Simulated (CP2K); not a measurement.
# SiHCl3 (trichlorosilane): revPBE-D3(BJ)/TZV2P-MOLOPT-PBE-GTH (core potential)

Aim: the vertical singlet–triplet gap of SiHCl3 (trichlorosilane) at revPBE-D3(BJ)/TZV2P-MOLOPT-PBE-GTH (core potential), from 2 runs. 

The calculation is run with CP2K 2026.2.

2 further runs of the same task are left out: 1 that didn't finish, 1 set aside as unsound or not needed.

**Experimental background.**

NIST CCCBDB quotes, for the gas: dipole moment 0.86 D.

The results are compared with them further down.

**1. The structure to begin with**

SiHCl3: 5 atoms, total charge 0, spin state singlet. SMILES: `Cl[SiH](Cl)Cl`. The coordinates come from a PBE0-D4/def2-TZVP relaxation.

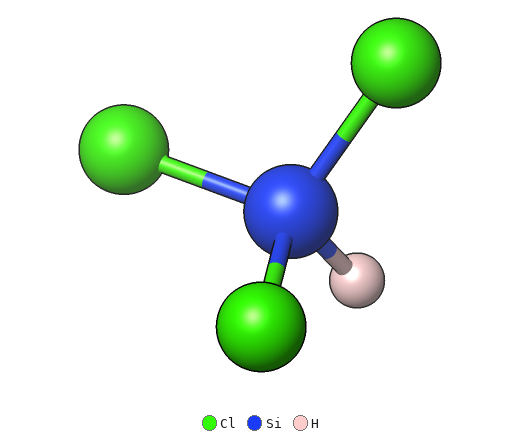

Viewed from a chosen angle; chlorine green, silicon blue, hydrogen pink.

**2. A single-point energy at revPBE-D3(BJ)/TZV2P-MOLOPT-PBE-GTH (core potential)**

Contents of run.inp:

```
&GLOBAL
   PROJECT_NAME run
   RUN_TYPE ENERGY
   PRINT_LEVEL MEDIUM
&END GLOBAL
&FORCE_EVAL
   METHOD Quickstep
   &DFT
      BASIS_SET_FILE_NAME BASIS_MOLOPT_UZH
      POTENTIAL_FILE_NAME POTENTIAL_UZH
      &QS
         METHOD GPW
         EPS_DEFAULT 1.0E-10
      &END QS
      &MGRID
         CUTOFF 400
         REL_CUTOFF 50
         NGRIDS 4
      &END MGRID
      &POISSON
         PERIODIC NONE
         POISSON_SOLVER MULTIPOLE
      &END POISSON
      # SCF settings
      &SCF
         SCF_GUESS ATOMIC
         EPS_SCF 1.0E-06
         MAX_SCF 80
         ADDED_MOS 5
         &DIAGONALIZATION
            ALGORITHM STANDARD
         &END DIAGONALIZATION
         &MIXING
            METHOD PULAY_MIXING
            ALPHA 0.2
            NBUFFER 8
         &END MIXING
      &END SCF
      # exchange and correlation
      &XC
         &XC_FUNCTIONAL
            &PBE
               PARAMETRIZATION REVPBE
            &END PBE
         &END XC_FUNCTIONAL
         &VDW_POTENTIAL
            POTENTIAL_TYPE PAIR_POTENTIAL
            &PAIR_POTENTIAL
               TYPE DFTD3(BJ)
               PARAMETER_FILE_NAME dftd3.dat
               REFERENCE_FUNCTIONAL revPBE
               R_CUTOFF 15
            &END PAIR_POTENTIAL
         &END VDW_POTENTIAL
      &END XC
      # extra output
      &PRINT
         &MOMENTS
            PERIODIC F
            REFERENCE COM
            MAX_MOMENT 1
         &END MOMENTS
         &MO ON
            ENERGIES T
            OCCUPATION_NUMBERS T
            NDIGITS 6
            &EACH
               QS_SCF 0
            &END EACH
            ADD_LAST NUMERIC
         &END MO
         &HIRSHFELD OFF
         &END HIRSHFELD
      &END PRINT
   &END DFT
   # atoms, cell and kinds
   &SUBSYS
      # box in angstrom
      &CELL
         ABC 9.8 10.1 9.6
         PERIODIC NONE
      &END CELL
      &COORD
         SCALED T
         Cl   0.64501224   0.40564158   0.61769792
         Si   0.46417245   0.46096238   0.53265208
         Cl   0.47427449   0.65367426   0.47361771
         Cl   0.42389490   0.34632574   0.36394062
         H    0.35498776   0.44449010   0.63605938
      &END COORD
      &KIND Cl
         BASIS_SET TZV2P-MOLOPT-PBE-GTH-q7
         POTENTIAL GTH-PBE-q7
      &END KIND
      &KIND Si
         BASIS_SET TZV2P-MOLOPT-PBE-GTH-q4
         POTENTIAL GTH-PBE-q4
      &END KIND
      &KIND H
         BASIS_SET TZV2P-MOLOPT-PBE-GTH-q1
         POTENTIAL GTH-PBE-q1
      &END KIND
   &END SUBSYS
&END FORCE_EVAL
```

Launch:

```sh
OMP_NUM_THREADS=1 cp2k.psmp -i run.inp -o run.out
```

What it wrote:

```text
CP2K| version string:                                       CP2K version 2026.2
[...]
 GLOBAL| Method name                                                        CP2K
[...]
 GLOBAL| Run type                                                         ENERGY
[...]
 DFT| Spin restricted Kohn-Sham (RKS) calculation                            RKS
 DFT| Multiplicity                                                             1
[...]
 DFT| Charge                                                                   0
[...]
 FUNCTIONAL| PBE:
[...]
 QS| Method:                                                                 GPW
[...]
 QS| Density cutoff [a.u.]:                                                200.0
[...]
 QS| Relative density cutoff [a.u.]:                                        25.0
[...]
                             - Atoms:                                          5
[...]
                             - Spherical basis functions:                    130
[...]
 Number of electrons:                                                         26
[...]
     1 NoMix/Diag. 0.20E+00    1.1     0.71949410       -49.6209192760 -4.96E+01
[...]
    15 Pulay/Diag. 0.20E+00    1.3     0.00000099       -49.6743444712 -9.51E-07
  *** SCF run converged in    15 steps ***
[...]
  Overlap energy of the core charge distribution:               0.00000001752701
  Self energy of the core charge distribution:               -112.76972987093582
  Core Hamiltonian energy:                                     25.94871618581767
  Hartree energy:                                              47.57252018563794
  Exchange-correlation energy:                                -10.41081105827140
  Dispersion energy:                                           -0.01503993093638
  Total energy:                                               -49.67434447116097
[...]
                     Mulliken Population Analysis
 #  Atom  Element  Kind  Atomic population                           Net charge
       1     Cl       1          7.231776                             -0.231776
       2     Si       2          3.249912                              0.750088
       3     Cl       1          7.230668                             -0.230668
       4     Cl       1          7.232130                             -0.232130
       5     H        3          1.055514                             -0.055514
 # Total charge                             26.000000                 -0.000000
[...]
  Dipole moment [Debye]
    X= -0.5479357E+00 Y= -0.7084012E-01 Z=  0.5128514E+00  Total=      0.7538358
 ENERGY| Total FORCE_EVAL ( QS ) energy [hartree]            -49.674344471160971
[...]
```

It took 20 s on 1 thread of Arm Neoverse V1, shared host; peak memory 1.3 GiB.

**3. The triplet, same level**

Contents of mol.inp:

```
&GLOBAL
  PROJECT mol
  RUN_TYPE ENERGY
  PRINT_LEVEL MEDIUM
&END
&FORCE_EVAL
  METHOD QS
  &DFT
    BASIS_SET_FILE_NAME BASIS_MOLOPT_UZH
    POTENTIAL_FILE_NAME POTENTIAL_UZH
    MULTIPLICITY 3
    SPIN_POLARIZED T
    &QS
      METHOD GPW
      EPS_DEFAULT 1.0E-10
    &END
    &MGRID
      CUTOFF 400
      REL_CUTOFF 50
      NGRIDS 4
    &END
    &POISSON
      PERIODIC NONE
      POISSON_SOLVER MULTIPOLE
    &END
    &SCF
      SCF_GUESS ATOMIC
      EPS_SCF 1.0E-06
      MAX_SCF 40
      &OT
        MINIMIZER CG
        PRECONDITIONER FULL_SINGLE_INVERSE
      &END
      &OUTER_SCF
        EPS_SCF 1.0E-06
        MAX_SCF 10
      &END
    &END
    &XC
      &XC_FUNCTIONAL
        &PBE
          PARAMETRIZATION REVPBE
        &END
      &END
      &VDW_POTENTIAL
        POTENTIAL_TYPE PAIR_POTENTIAL
        &PAIR_POTENTIAL
          TYPE DFTD3(BJ)
          PARAMETER_FILE_NAME dftd3.dat
          REFERENCE_FUNCTIONAL revPBE
          R_CUTOFF 15
        &END
      &END
    &END
    &PRINT
      &MOMENTS
        PERIODIC F
        REFERENCE COM
        MAX_MOMENT 1
      &END
      &MO_CUBES
        NLUMO 3
        NHOMO -1
        WRITE_CUBE F
      &END
      &HIRSHFELD OFF
      &END
    &END
  &END
  &SUBSYS
    ! vacuum box
    &CELL
      ABC 9.8 10.1 9.6
      PERIODIC NONE
    &END
    &COORD
      Cl     6.321120     4.096980     5.929900
      Si     4.548890     4.655720     5.113460
      Cl     4.647890     6.602110     4.546730
      Cl     4.154170     3.497890     3.493830
      H      3.478880     4.489350     6.106170
    &END
    &KIND Cl
      BASIS_SET TZV2P-MOLOPT-PBE-GTH-q7
      POTENTIAL GTH-PBE-q7
    &END
    &KIND Si
      BASIS_SET TZV2P-MOLOPT-PBE-GTH-q4
      POTENTIAL GTH-PBE-q4
    &END
    &KIND H
      BASIS_SET TZV2P-MOLOPT-PBE-GTH-q1
      POTENTIAL GTH-PBE-q1
    &END
  &END
&END
```

Launch:

```sh
OMP_NUM_THREADS=1 cp2k.psmp -i mol.inp -o mol.out
```

What it wrote:

```text
CP2K| version string:                                       CP2K version 2026.2
[...]
 GLOBAL| Method name                                                        CP2K
[...]
 GLOBAL| Run type                                                         ENERGY
[...]
 DFT| Spin unrestricted (spin-polarized) Kohn-Sham calculation               UKS
 DFT| Multiplicity                                                             3
[...]
 DFT| Charge                                                                   0
[...]
 FUNCTIONAL| PBE:
[...]
 QS| Method:                                                                 GPW
[...]
 QS| Density cutoff [a.u.]:                                                200.0
[...]
 QS| Relative density cutoff [a.u.]:                                        25.0
[...]
                             - Atoms:                                          5
[...]
                             - Spherical basis functions:                    130
[...]
 Number of electrons:                                                         14
[...]
     1 OT CG       0.80E-01    1.8     0.04237426       -48.6547941469 -4.87E+01
[...]
    32 OT CG       0.10E+00    2.0     0.00000063       -49.4269994158 -1.97E-10
  *** SCF run converged in    32 steps ***
[...]
  Overlap energy of the core charge distribution:               0.00000001752702
  Self energy of the core charge distribution:               -112.76972987093582
  Core Hamiltonian energy:                                     26.31695505842907
  Hartree energy:                                              47.44199825371003
  Exchange-correlation energy:                                -10.40118294340183
  Dispersion energy:                                           -0.01503993108394
  Total energy:                                               -49.42699941575549
[...]
                     Mulliken Population Analysis
 #  Atom  Element  Kind  Atomic population (alpha,beta) Net charge  Spin moment
       1     Cl       1         3.778426     3.342326    -0.120752     0.436100
       2     Si       2         2.100072     1.450766     0.449162     0.649305
       3     Cl       1         3.778370     3.342447    -0.120818     0.435923
       4     Cl       1         3.778437     3.342281    -0.120718     0.436156
       5     H        3         0.564694     0.522179    -0.086874     0.042515
 # Total charge and spin       14.000000    12.000000    -0.000000     2.000000
[...]
  Dipole moment [Debye]
    X= -0.2378783E+00 Y= -0.3875833E-01 Z=  0.2201689E+00  Total=      0.3264393
[...]
 HOMO - LUMO gap [eV] :    0.107634
 ENERGY| Total FORCE_EVAL ( QS ) energy [hartree]            -49.426999415755489
[...]
```

Wall time 3.7 min (1 thread of Arm Neoverse V1, shared host); peak memory 0.97 GiB.

**4. Outcome**

At revPBE-D3(BJ)/TZV2P-MOLOPT-PBE-GTH (core potential):

```
                                        quantity          value
                           singlet: total energy   -49.67434 Eh
                          singlet: dipole moment         0.75 D
                            singlet: HOMO energy       -7.90 eV
                            singlet: LUMO energy       -1.07 eV
                          singlet: HOMO–LUMO gap        6.83 eV
                      singlet: dispersion energy  -39.49 kJ/mol
                           triplet: total energy   -49.42700 Eh
                          triplet: dipole moment         0.33 D
     triplet: HOMO energy (highest over α and β)       -1.23 eV
                      triplet: dispersion energy  -39.49 kJ/mol
                                   triplet: ⟨S²⟩          2.004
vertical energy of the triplet above the singlet       6.731 eV
```

In words: At this shape the triplet lies 6.73 eV (649 kJ/mol) above the singlet. At revPBE-D3(BJ)/TZV2P-MOLOPT-PBE-GTH: Experiment gives 0.86 D for the dipole moment (NIST CCCBDB), so the computed value is 0.11 D (12 %) too low.
